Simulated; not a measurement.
# How the atoms sit in Hf₅Sn₄

Hf₅Sn₄ in the hexagonal space group P6₃/mcm, a = 8.733 Å and c = 5.884 Å. This is the relaxed structure, by r²SCAN.

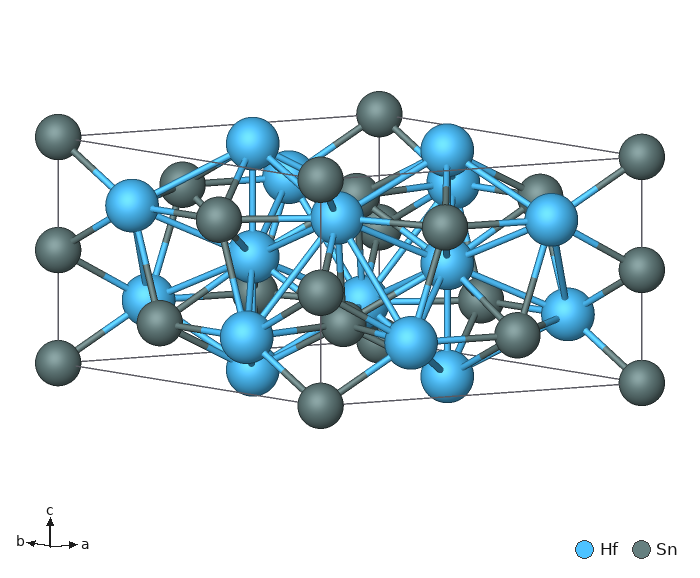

The frame is the conventional cell.

Of the 10 Hf atoms in the cell, 4 have two Hf neighbours, 2.94 Å away, in a straight line. The other 6 have eight Hf and seven Sn neighbours, 2.87–3.83 Å away. Of the 8 Sn atoms in the cell, 2 have six Hf neighbours, 2.87 Å away, at the corners of a distorted octahedron. The other 6 have nine Hf neighbours, one at 2.89 Å and eight at 3.03–3.08 Å.

The conventional cell holds 2 formula units in 388.6 Å³, which makes a density of 11.69 g/cm³. The structure is taken as given: this run doesn't tell whether it is the form that the compound takes at room conditions.

Measured cost: 4.9 min on 4 threads of Arm Neoverse V1, shared host (cell relaxation, r2SCAN, Hf5Sn4, 18 atoms, k-mesh 5×5×7, cutoff 500 eV).
